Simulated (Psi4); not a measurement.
# CAM-B3LYP/6-311+G(d,p) run of C2H4O2 (acetic acid)

What is the vertical electron affinity of C2H4O2 (acetic acid) at CAM-B3LYP/6-311+G**? 

The results are computed with Psi4 1.11.

1 further run of the same task is left out (set aside as unsound or not needed).

**Experimental background.**

Acetic acid, CH₃COOH: gas-phase and matrix-isolation measurements

Gas-phase ¹H NMR gives both a property of the single molecule and the energetics of its pairing. In the monomer the OH proton resonates 3.76 ppm from the CH₃ protons, a difference obtained by extrapolating vapour data at 423 K to zero pressure [1]. A global fit to shifts measured between 25 and 100 °C gives, per mole of cyclic dimer formed, an enthalpy of −15.4 ± 0.5 kcal/mol and an entropy of −36.6 ± 1.5 cal/(mol K) at 1 atm; the fit is worse at lower temperature [1].

Earlier infrared, vapour-density and thermal-conductivity work, quoted in the same paper, puts the dimerisation enthalpy at about −15 kcal/mol [1], in agreement with the NMR result.

Infrared spectroscopy of acetic acid in solid xenon at 10 K shows a narrow band at 3535 cm⁻¹, assigned to the O–H stretch of isolated molecules, with DFT simulations aiding the band identification [2]. Anharmonicity places this fundamental below the harmonic frequency by roughly 200 cm⁻¹.

The vacuum-ultraviolet absorption spectrum of the gas has a band maximum near 148.5 nm, a value quoted from earlier work [2]. This is not an adiabatic excitation energy.

Gas-phase ion energetics, also quoted from earlier work, give a first ionisation energy of 10.62 ± 0.02 eV and a proton affinity of 783 ± 1 kJ/mol, the latter for protonation at the carbonyl oxygen [3].

Sources

[1] "Dimerization of Acetic Acid in the Gas Phase—NMR Experiments and Quantum-Chemical Calculations" (2020, doi:10.3390/molecules25092150)
[2] "UV-photoprocessing of acetic acid (CH3COOH)-bearing interstellar ice analogs" (2023, arXiv:2312.01845)
[3] "Proton affinities and ion enthalpies" (2017, doi:10.1177/1469066717728451)

This is context; the session makes no direct comparison.

## (1) The structure to begin with

C2H4O2 has 8 atoms, charge 0, and is taken as a singlet. As SMILES, `CC(=O)O`. The shape is that of a PBE0-D4/def2-TZVP optimisation. This is one conformer, not always the lowest.

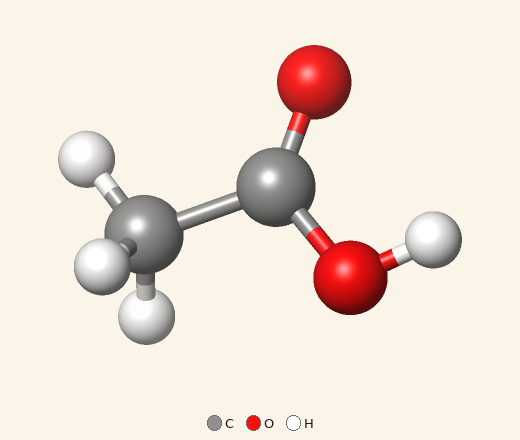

The structure, seen from a chosen angle (carbon grey, oxygen red, hydrogen white).

## (2) Energy and gradient at CAM-B3LYP/6-311+G(d,p)

input.json reads:

```json
{
  "schema_name": "qcschema_input",
  "schema_version": 1,
  "molecule": {
    "schema_name": "qcschema_molecule",
    "schema_version": 2,
    "symbols": ["C", "C", "O", "O", "H", "H", "H", "H"],
    "geometry": [-0.02740103, 1.75763427, -0.4512666, 0.55274489, -0.89648607, 0.32578878, 2.59516089, -1.70245427, 0.89270662, -1.5352135, -2.35063033, 0.32465495, -0.85680182, 1.76594906, -2.34004786, -1.4206961, 2.57191726, 0.83355819, 1.69508433, 2.87502933, -0.42896783, -1.00287765, -4.02114822, 0.8431958],
    "molecular_charge": 0,
    "molecular_multiplicity": 1,
    "fix_symmetry": "c1"
  },
  "driver": "gradient",
  "model": {
    "method": "cam-b3lyp",
    "basis": "6-311+G**"
  },
  "keywords": {
    "puream": true,
    "e_convergence": 1e-09,
    "d_convergence": 1e-08,
    "scf_type": "pk",
    "dft_radial_points": 99,
    "dft_spherical_points": 590,
    "scf_properties": ["QUADRUPOLE", "WIBERG_LOWDIN_INDICES", "LOWDIN_CHARGES"]
  }
}
```

Run with:

```
$ psi4 --qcschema input.json -n 1 --memory 1600MB
```

stdout:

```text
[...]
  Running in c1 symmetry.
[...]
  Nuclear repulsion =  121.695256611981378
[...]
  Multiplicity = 1
[...]
  Nalpha       = 16
  Nbeta        = 16
[...]
    Number of basis functions: 112
[...]
   @RKS iter   1:  -228.78654093789055   -3.65897e-01   7.65686e-03 ADIIS/DIIS
[...]
   @RKS iter  12:  -229.07038874558884   -2.04636e-12   1.86117e-09 DIIS
[...]
    Orbital Energies [Eh]
    ---------------------
    Doubly Occupied:
       1A    -19.252701     2A    -19.195292     3A    -10.392230
       4A    -10.261564     5A     -1.208917     6A     -1.114166
       7A     -0.852351     8A     -0.698923     9A     -0.574870
      10A     -0.565790    11A     -0.556640    12A     -0.488184
      13A     -0.476662    14A     -0.469941    15A     -0.402651
      16A     -0.358320
[...]
  @RKS Final Energy:  -229.07038874558884
   => Energetics <=
    Nuclear Repulsion Energy =            121.6952566119813781
    One-Electron Energy =                -553.0304363185834973
    Two-Electron Energy =                 223.8358630696092746
    DFT Exchange-Correlation Energy =     -21.5710721085960095
    Empirical Dispersion Energy =           0.0000000000000000
    VV10 Nonlocal Energy =                  0.0000000000000000
    Total Energy =                       -229.0703887455888434
[...]
 Multipole Moments:
 ------------------------------------------------------------------------------------
     Multipole            Electronic (a.u.)      Nuclear  (a.u.)        Total (a.u.)
 ------------------------------------------------------------------------------------
 L = 1.  Multiply by 2.5417464519 to convert [e a0] to [Debye]
 Dipole X            :          0.8720439           -1.5016879           -0.6296440
 Dipole Y            :         -3.0298076            3.2727274            0.2429197
 Dipole Z            :          0.9243296           -1.0977640           -0.1734343
 Magnitude           :                                                    0.6968077
 L = 2.  Multiply by 1.3450342976 to convert [e a0^2] to [Debye ang]
 Quadrupole XX       :        -99.8275895           78.1195862          -21.7080033
 Quadrupole XY       :         -0.4068897            1.4035493            0.9966596
[...]
  -Total Gradient:
     Atom            X                  Y                   Z
    ------   -----------------  -----------------  -----------------
       1        0.000658444982    -0.001895491477     0.000616012633
       2       -0.000799991656    -0.003240106453     0.000691283717
       3       -0.000549359627     0.001331266431    -0.000439170245
       4       -0.000082634264     0.002719029045    -0.000706805356
       5       -0.000341702729     0.000060051663    -0.000263917565
       6       -0.000381622686     0.000136623656     0.000061843176
       7        0.000125404361    -0.000057197865     0.000038817730
       8        0.001373381573     0.000944262135     0.000002678426
[...]
```

The result, in JSON:

```text
{
 "driver": "gradient",
 "model": {
  "method": "cam-b3lyp",
  "basis": "6-311+G**"
 },
 "success": true,
 "return_result": [0.0006584449820033781, -0.0018954914767447054, 0.0006160126330945186, -0.0007999916555139763, -0.0032401064528120305, 0.0006912837167857566, -0.0005493596266470946, 0.0013312664307560673, -0.0004391702445723511, -8.263426357291159e-05, 0.002719029044967583, -0.0007068053559013548, -0.00034170272851079264, 6.005166323475768e-05, -0.0002639175649141179, -0.0003816226856992594, 0.00013662365562625012, 6.184317604172873e-05, 0.00012540436094773955, -5.719786468702526e-05, 3.881772995816793e-05, 0.001373381573317449, 0.0009442621351863634, 2.6784258866513477e-06],
 "properties": {
  "calcinfo_nbasis": 112,
  "calcinfo_nmo": 112,
  "calcinfo_nalpha": 16,
  "calcinfo_nbeta": 16,
  "calcinfo_natom": 8,
  "nuclear_repulsion_energy": 121.69525661198138,
  "return_energy": -229.07038874558884,
  "return_gradient": [0.0006584449820033781, -0.0018954914767447054, 0.0006160126330945186, -0.0007999916555139763, -0.0032401064528120305, 0.0006912837167857566, -0.0005493596266470946, 0.0013312664307560673, -0.0004391702445723511, -8.263426357291159e-05, 0.002719029044967583, -0.0007068053559013548, -0.00034170272851079264, 6.005166323475768e-05, -0.0002639175649141179, -0.0003816226856992594, 0.00013662365562625012, 6.184317604172873e-05, 0.00012540436094773955, -5.719786468702526e-05, 3.881772995816793e-05, 0.001373381573317449, 0.0009442621351863634, 2.6784258866513477e-06],
  "scf_one_electron_energy": -553.0304363185835,
  "scf_two_electron_energy": 223.83586306960927,
  "scf_xc_energy": -21.57107210859601,
  "scf_dipole_moment": [-0.629644000122084, 0.24291974788066195, -0.17343432772233203],
  "scf_total_energy": -229.07038874558884,
  "scf_total_gradient": [0.0006584449820033781, -0.0018954914767447054, 0.0006160126330945186, -0.0007999916555139763, -0.0032401064528120305, 0.0006912837167857566, -0.0005493596266470946, 0.0013312664307560673, -0.0004391702445723511, -8.263426357291159e-05, 0.002719029044967583, -0.0007068053559013548, -0.00034170272851079264, 6.005166323475768e-05, -0.0002639175649141179, -0.0003816226856992594, 0.00013662365562625012, 6.184317604172873e-05, 0.00012540436094773955, -5.719786468702526e-05, 3.881772995816793e-05, 0.001373381573317449, 0.0009442621351863634, 2.6784258866513477e-06],
  "scf_iterations": 12
 }
}
```

It took 40 s on 1 thread of Intel Xeon Platinum 8488C (Sapphire Rapids), shared host; peak memory 0.81 GiB.

## (3) The doublet anion: a single-point energy at UCAM-B3LYP/6-311+G(d,p)

input.json reads:

```json
{
 "schema_name": "qcschema_input",
 "schema_version": 1,
 "molecule": {
  "schema_name": "qcschema_molecule",
  "schema_version": 2,
  "symbols": ["C", "C", "O", "O", "H", "H", "H", "H"],
  "geometry": [-0.02740103, 1.75763427, -0.4512666, 0.55274489, -0.89648607, 0.32578878, 2.59516089, -1.70245427, 0.89270662, -1.5352135, -2.35063033, 0.32465495, -0.85680182, 1.76594906, -2.34004786, -1.4206961, 2.57191726, 0.83355819, 1.69508433, 2.87502933, -0.42896783, -1.00287765, -4.02114822, 0.8431958],
  "molecular_charge": -1,
  "molecular_multiplicity": 2,
  "fix_symmetry": "c1"
 },
 "driver": "energy",
 "model": {
  "method": "cam-b3lyp",
  "basis": "6-311+G**"
 },
 "keywords": {
  "reference": "uks",
  "puream": true,
  "e_convergence": 1e-09,
  "d_convergence": 1e-08,
  "scf_type": "pk",
  "dft_radial_points": 99,
  "dft_spherical_points": 590,
  "maxiter": 100
 }
}
```

Run with:

```
$ psi4 --qcschema input.json -n 1 --memory 1600MB
```

stdout:

```text
[...]
  Running in c1 symmetry.
[...]
  Nuclear repulsion =  121.695256611981378
[...]
  Multiplicity = 2
[...]
  Nalpha       = 17
  Nbeta        = 16
[...]
    Number of basis functions: 112
[...]
   @UKS iter   1:  -228.51550113686753   -9.48574e-02   9.21121e-03 ADIIS/DIIS
[...]
   @UKS iter  40:  -228.99210212035993   -2.85610e-10   9.21675e-09 DIIS
[...]
   @S^2 Observed:                7.524388390E-01
[...]
    Orbital Energies [Eh]
    ---------------------
    Alpha Occupied:
       1A    -19.043410     2A    -18.959025     3A    -10.119249
       4A    -10.055807     5A     -0.988990     6A     -0.887845
       7A     -0.638603     8A     -0.491117     9A     -0.358995
      10A     -0.351166    11A     -0.348513    12A     -0.286121
      13A     -0.265203    14A     -0.262681    15A     -0.195618
      16A     -0.138798    17A      0.105149
    Alpha Virtual:
      18A      0.162912    19A      0.182438    20A      0.208393
      21A      0.221312    22A      0.228915    23A      0.235393
      24A      0.238655    25A      0.286325    26A      0.333554
[...]
  @UKS Final Energy:  -228.99210212035993
   => Energetics <=
    Nuclear Repulsion Energy =            121.6952566119813781
    One-Electron Energy =                -559.9418009120571469
    Two-Electron Energy =                 230.9606127936119719
    DFT Exchange-Correlation Energy =     -21.7061706138961377
    Empirical Dispersion Energy =           0.0000000000000000
    VV10 Nonlocal Energy =                  0.0000000000000000
    Total Energy =                       -228.9921021203599310
[...]
 Multipole Moments:
 ------------------------------------------------------------------------------------
     Multipole            Electronic (a.u.)      Nuclear  (a.u.)        Total (a.u.)
 ------------------------------------------------------------------------------------
 L = 1.  Multiply by 2.5417464519 to convert [e a0] to [Debye]
 Dipole X            :          0.9320357           -1.5016879           -0.5696523
 Dipole Y            :         -4.3193137            3.2727274           -1.0465863
 Dipole Z            :          1.2622572           -1.0977640            0.1644932
 Magnitude           :                                                    1.2028734
[...]
```

The result, in JSON:

```text
{
 "driver": "energy",
 "model": {
  "method": "cam-b3lyp",
  "basis": "6-311+G**"
 },
 "success": true,
 "return_result": -228.99210212035993,
 "properties": {
  "calcinfo_nbasis": 112,
  "calcinfo_nmo": 112,
  "calcinfo_nalpha": 17,
  "calcinfo_nbeta": 16,
  "calcinfo_natom": 8,
  "nuclear_repulsion_energy": 121.69525661198138,
  "return_energy": -228.99210212035993,
  "scf_one_electron_energy": -559.9418009120571,
  "scf_two_electron_energy": 230.96061279361197,
  "scf_xc_energy": -21.706170613896138,
  "scf_dipole_moment": [-0.5696522606578165, -1.0465862688193734, 0.16449321119473415],
  "scf_total_energy": -228.99210212035993,
  "scf_iterations": 40
 }
}
```

Run time: 1.9 min. Hardware: 1 thread of Intel Xeon Platinum 8488C (Sapphire Rapids), shared host; peak memory 0.81 GiB.

## (4) Results

Level: CAM-B3LYP/6-311+G**.

```
                                         quantity          value
                     singlet C2H4O2: total energy  -229.07039 Eh
                    singlet C2H4O2: dipole moment         1.77 D
                      singlet C2H4O2: HOMO energy       -9.75 eV
                      singlet C2H4O2: LUMO energy        0.67 eV
                    singlet C2H4O2: HOMO–LUMO gap       10.42 eV
         singlet C2H4O2: largest force on an atom     0.175 eV/Å
                      doublet anion: total energy  -228.99210 Eh
doublet anion: HOMO energy (highest over α and β)        2.86 eV
 doublet anion: LUMO energy (lowest over α and β)        4.43 eV
                              doublet anion: ⟨S²⟩          0.752
vertical electron affinity (to the doublet anion)      -2.130 eV
```

What this shows: The anion lies 2.13 eV (206 kJ/mol) above the neutral: the electron isn't bound at this level, and such a value depends on the basis. The HOMO (doublet anion) lies at positive energy, 2.86 eV; only total energies tell whether the electron is bound.
